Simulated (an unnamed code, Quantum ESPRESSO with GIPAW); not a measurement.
# ¹⁷O MAS NMR of ScHO₂ at two fields

ScHO₂, orthorhombic, space group Cmc2₁ (No. 36). The magnetic shielding tensors come from a GIPAW calculation (PBEsol, Quantum ESPRESSO), after the atoms had been relaxed in the given cell. The field gradients at the nuclei come from a PBEsol calculation by the unnamed code on the same atoms. ¹⁷O has spin 5/2. Drawn is its central transition under fast spinning, to second order in the quadrupolar coupling, with 5.1 ppm of broadening; dotted lines mark the isotropic shifts.

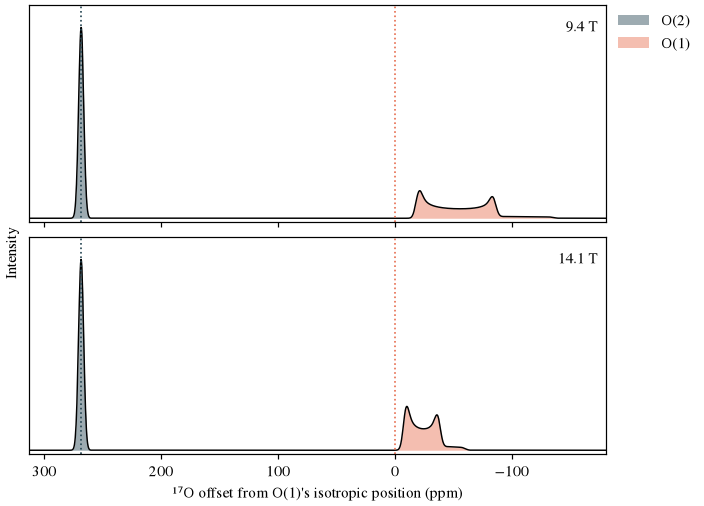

| site | neighbours | atoms in the computed cell | offset (ppm) | C_Q (MHz) | η |
| --- | --- | --- | --- | --- | --- |
| O(2) | four Sc at 2.08 to 2.14 Å | 2 | 268.2 | 0.20 | 0.32 |
| O(1) | the oxygen of a hydroxyl group | 2 | 0.0 | 5.18 | 0.04 |

The steps and horns of the line aren't separate sites; they belong to crystallites turned differently against the field. The second-order effect pulls the line to the right of its isotropic position, the centre of gravity of O(1) by 54.6 ppm at 9.4 T and by 24.3 ppm at 14.1 T. In ppm it falls with the square of the field, so the line also narrows by the same factor, 2.2. O(1) has the larger coupling and therefore the broader line of the two. The structure is taken as given: this run doesn't tell whether it is the form that the compound takes at room conditions.

Wall times in the study that this comes from, which may hold more runs than are used here (PBEsol, ScHO2, 8 atoms, k-mesh 6×6×5), on shared hosts:

| program | run | cutoff | hardware | wall time |
| --- | --- | --- | --- | --- |
| unnamed code | SCF and fields at the nuclei | 420 eV | 4 threads of Intel Xeon 6975P-C (Granite Rapids) | 1.8 s |

Each time is that of one step. Some steps read the files of earlier runs, which need not all be listed here.

[This study's Quantum ESPRESSO runs used a patched development version (8.0dev).]
